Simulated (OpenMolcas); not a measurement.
## Run report: Ni³⁺, multiconfigurational calculation

Ni³⁺, among 6 point charges of −1 e at 1.88 Å, tetragonal octahedron (D4h), axial distortion 1.04, whose field is part of the energies. Computed at this level: state-averaged SS-CASPT2, IPEA shift 0.25, imaginary shift 0.1 hartree, closed shells 3s 3p correlated, active space 7 electrons in the shell 3d, basis ANO-RCC-VTZP, DKH2 scalar Hamiltonian, spin-orbit coupling by RASSI with atomic mean-field integrals (OpenMolcas).

### Input
```
&GATEWAY
Coord
1

Ni 0.0 0.0 0.0
Basis=ANO-RCC-VTZP
Group=XYZ
NoMove
AngMom=0.0 0.0 0.0
AMFI
XField
3 Angstrom 0
1.880000 0.000000 0.000000 -1.000000
0.000000 1.880000 0.000000 -1.000000
0.000000 0.000000 1.955200 -1.000000
&SEWARD
&RASSCF
FileOrb=start.orb
Symmetry=1
Spin=4
nActEl=7 0 0
Inactive=3 6
Ras2=5 0
CIRoot=10 10 1
SDav=10
CIMx=300
Iter=120 100
PrWF=0.3
OrbListing=Nothing
MaxOrb=0
>>> COPY $Project.JobIph JOB001
&RASSCF
FileOrb=start.orb
Symmetry=1
Spin=2
nActEl=7 0 0
Inactive=3 6
Ras2=5 0
CIRoot=40 40 1
SDav=40
CIMx=300
Iter=120 100
PrWF=0.3
OrbListing=Nothing
MaxOrb=0
>>> COPY $Project.JobIph JOB002
&RASSI
NrOfJobIphs=2 10 40
1 2 3 4 5 6 7 8 9 10
1 2 3 4 5 6 7 8 9 10 11 12 13 14 15 16 17 18 19 20 21 22 23 24 25 26 27
28 29 30 31 32 33 34 35 36 37 38 39 40
IphNames
JOB001
JOB002
EJob
SpinOrbit
DIPRint=1.0
SOCoupling=1000.0
Subsets=2
Property=9
'ANGMOM' 1 'ANGMOM' 2 'ANGMOM' 3 'MLTPL  1' 1 'MLTPL  1' 2 'MLTPL  1' 3
'AMFI' 1 'AMFI' 2 'AMFI' 3
SOProperty=3
'ANGMOM' 1 'ANGMOM' 2 'ANGMOM' 3
>>> COPY JOB001 $Project.JobIph
&CASPT2
Multistate=10 1 2 3 4 5 6 7 8 9 10
NoMult
Frozen=2 3
IPEA=0.25
Imaginary=0.1
MaxIter=60
WThr=0.0 0.3 0.05
PrWF=0.5
NoMix
>>> COPY JOB002 $Project.JobIph
&CASPT2
Multistate=40 1 2 3 4 5 6 7 8 9 10 11 12 13 14 15 16 17 18 19 20 21 22
23 24 25 26 27 28 29 30 31 32 33 34 35 36 37 38 39 40
NoMult
Frozen=2 3
IPEA=0.25
Imaginary=0.1
MaxIter=60
WThr=0.0 0.3 0.05
PrWF=0.5
NoMix
```

The file start.orb holds starting orbitals from an earlier step. A driver script formed the levels outside the program, from RASSI's spin-orbit matrix and the CASPT2 energies (for multi-state variants, the effective Hamiltonian), averaged over the components of each term or state. The log and the time are those of the CASPT2 step.

Hardware: 1 thread of Arm Neoverse V1, 24 GiB of memory available, shared host.

Launched with:
```bash
OMP_NUM_THREADS=1 MOLCAS_MEM=1689 MOLCAS_PROJECT=a pymolcas a.inp > a.log  # once for each step of the input, in one work folder
```

### Log (extracts)
```
--- CASPT2 ---
Orbital specifications:
      -----------------------

      Symmetry species                           1   2
                                                ag  au
      Frozen orbitals                            2   3
      Inactive orbitals                          1   3
      Active orbitals                            5   0
      Secondary orbitals                        22  23
      Deleted orbitals                           0   0
      Number of basis functions                 30  29
Type of calculation                        SS-CASPT2
      Fock operator                              state-specific
      IPEA shift                                 0.25
      Real shift                                 0.00
      Imaginary shift                            0.10
      The input orbitals will be transformed to quasi-canonical
Reference energy:       -1522.0196856127
      E2 (Non-variational):      -0.5312273027
      Shift correction:          -0.0000665956
      E2 (Variational):          -0.5312938983
      Total energy:           -1522.5509795110
      Residual norm:              0.0000001848
      Reference weight:           0.95153
      Contributions to the CASPT2 correlation energy
      Active & Virtual Only:         -0.1864398623
      One Inactive Excited:          -0.2543165026
      Two Inactive Excited:          -0.0904709379
Reference energy:       -1522.0190288116
      E2 (Non-variational):      -0.5293661557
      Shift correction:          -0.0000654021
      E2 (Variational):          -0.5294315578
      Total energy:           -1522.5484603694
      Residual norm:              0.0000002327
      Reference weight:           0.95200
      Contributions to the CASPT2 correlation energy
      Active & Virtual Only:         -0.1853354472
      One Inactive Excited:          -0.2537356403
      Two Inactive Excited:          -0.0902950682
::    CASPT2 Root  1     Total energy:  -1522.55097951
::    CASPT2 Root  2     Total energy:  -1522.54846037
::    CASPT2 Root  3     Total energy:  -1522.54846036
::    CASPT2 Root  4     Total energy:  -1522.54257436
::    CASPT2 Root  5     Total energy:  -1522.54326976
::    CASPT2 Root  6     Total energy:  -1522.54326976
::    CASPT2 Root  7     Total energy:  -1522.53451064
::    CASPT2 Root  8     Total energy:  -1522.46614223
::    CASPT2 Root  9     Total energy:  -1522.46614225
::    CASPT2 Root 10     Total energy:  -1522.46215240
--- CASPT2 ---
Orbital specifications:
      -----------------------

      Symmetry species                           1   2
                                                ag  au
      Frozen orbitals                            2   3
      Inactive orbitals                          1   3
      Active orbitals                            5   0
      Secondary orbitals                        22  23
      Deleted orbitals                           0   0
      Number of basis functions                 30  29
Type of calculation                        SS-CASPT2
      Fock operator                              state-specific
      IPEA shift                                 0.25
      Real shift                                 0.00
      Imaginary shift                            0.10
      The input orbitals will be transformed to quasi-canonical
Reference energy:       -1521.9183720921
      E2 (Non-variational):      -0.5420328840
      Shift correction:          -0.0000682848
      E2 (Variational):          -0.5421011688
      Total energy:           -1522.4604732609
      Residual norm:              0.0000000958
      Reference weight:           0.95010
      Contributions to the CASPT2 correlation energy
      Active & Virtual Only:         -0.1917686905
      One Inactive Excited:          -0.2581992118
      Two Inactive Excited:          -0.0920649817
Reference energy:       -1521.9173005648
      E2 (Non-variational):      -0.5421650175
      Shift correction:          -0.0000681637
      E2 (Variational):          -0.5422331813
      Total energy:           -1522.4595337461
      Residual norm:              0.0000000941
      Reference weight:           0.95009
      Contributions to the CASPT2 correlation energy
      Active & Virtual Only:         -0.1918577571
      One Inactive Excited:          -0.2581844227
      Two Inactive Excited:          -0.0921228377
::    CASPT2 Root  1     Total energy:  -1522.46047326
::    CASPT2 Root  2     Total energy:  -1522.45953375
::    CASPT2 Root  3     Total energy:  -1522.46007139
::    CASPT2 Root  4     Total energy:  -1522.46007139
::    CASPT2 Root  5     Total energy:  -1522.46010083
::    CASPT2 Root  6     Total energy:  -1522.45982789
::    CASPT2 Root  7     Total energy:  -1522.45870051
::    CASPT2 Root  8     Total energy:  -1522.45870051
::    CASPT2 Root  9     Total energy:  -1522.45797198
::    CASPT2 Root 10     Total energy:  -1522.43520968
::    CASPT2 Root 11     Total energy:  -1522.43520968
::    CASPT2 Root 12     Total energy:  -1522.43819809
::    CASPT2 Root 13     Total energy:  -1522.43198642
::    CASPT2 Root 14     Total energy:  -1522.42810959
::    CASPT2 Root 15     Total energy:  -1522.42810958
::    CASPT2 Root 16     Total energy:  -1522.42789153
::    CASPT2 Root 17     Total energy:  -1522.42643981
::    CASPT2 Root 18     Total energy:  -1522.42933203
::    CASPT2 Root 19     Total energy:  -1522.42933203
::    CASPT2 Root 20     Total energy:  -1522.42578324
::    CASPT2 Root 21     Total energy:  -1522.42532750
::    CASPT2 Root 22     Total energy:  -1522.42532750
::    CASPT2 Root 23     Total energy:  -1522.42282763
::    CASPT2 Root 24     Total energy:  -1522.42523255
::    CASPT2 Root 25     Total energy:  -1522.42387533
::    CASPT2 Root 26     Total energy:  -1522.42253572
::    CASPT2 Root 27     Total energy:  -1522.42253572
::    CASPT2 Root 28     Total energy:  -1522.42180042
::    CASPT2 Root 29     Total energy:  -1522.35070478
::    CASPT2 Root 30     Total energy:  -1522.35070478
```

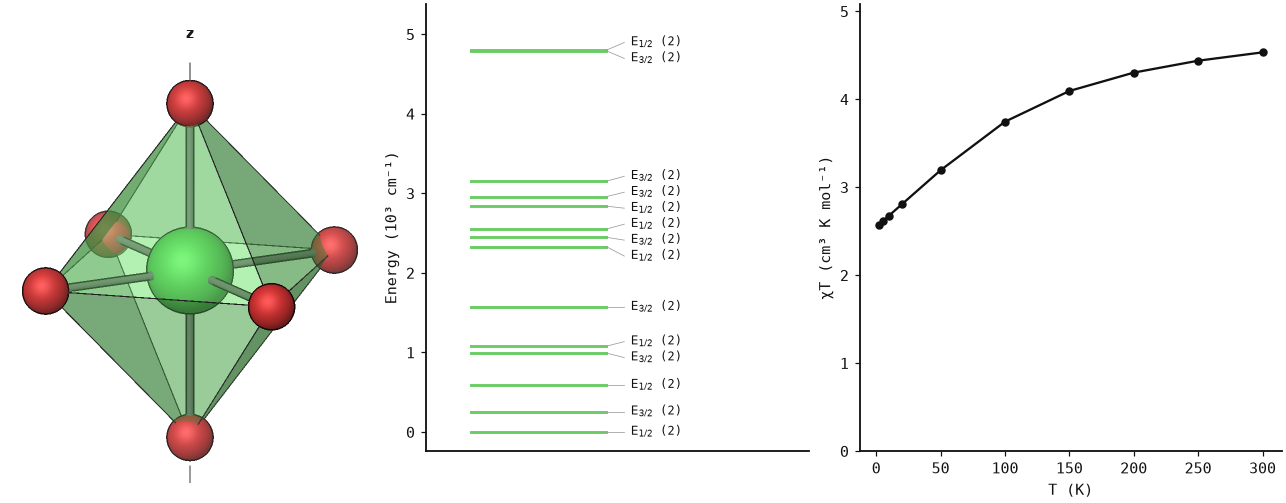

Ni³⁺ (3d⁷) among 6 point charges of −1 e at 1.88 Å, arranged as: tetragonal octahedron (D4h), axial distortion 1.04, with its levels and susceptibility. Labels give the representation in O, Td, D4 or D3 as the site allows (double group for half-integer spin) where it could be assigned and, in brackets, the degeneracy; spin-free states, where drawn, share the zero of the spin-orbit levels. Powder susceptibility by Van Vleck's formula. The ground level is E₁/₂, a Kramers doublet, 100 % from states of spin multiplicity 4. Its principal g values are 2.08, 6.21 and 6.21, easy-plane. The next level lies at 254 cm⁻¹ (E₃/₂). χT is 2.57 cm³ K mol⁻¹ at 2 K and 4.53 at 300 K, an effective moment of 6.02 μB.

### Key numbers

```tsv
quantity	value
outcome	converged
energy of the lowest spin-free term	−1522.55098 hartree
energy of the lowest spin-orbit level	−1522.55463 hartree
CASPT2 correlation energy	−0.5313 hartree
largest spread among components of a term	0.0 cm⁻¹
lowest reference weight	0.944
wall time	6.4 s
```

### Notes

To bear in mind: point charges lack covalency, field too small at true ligand charges; small active space favours high spin, ground spin may be wrong.
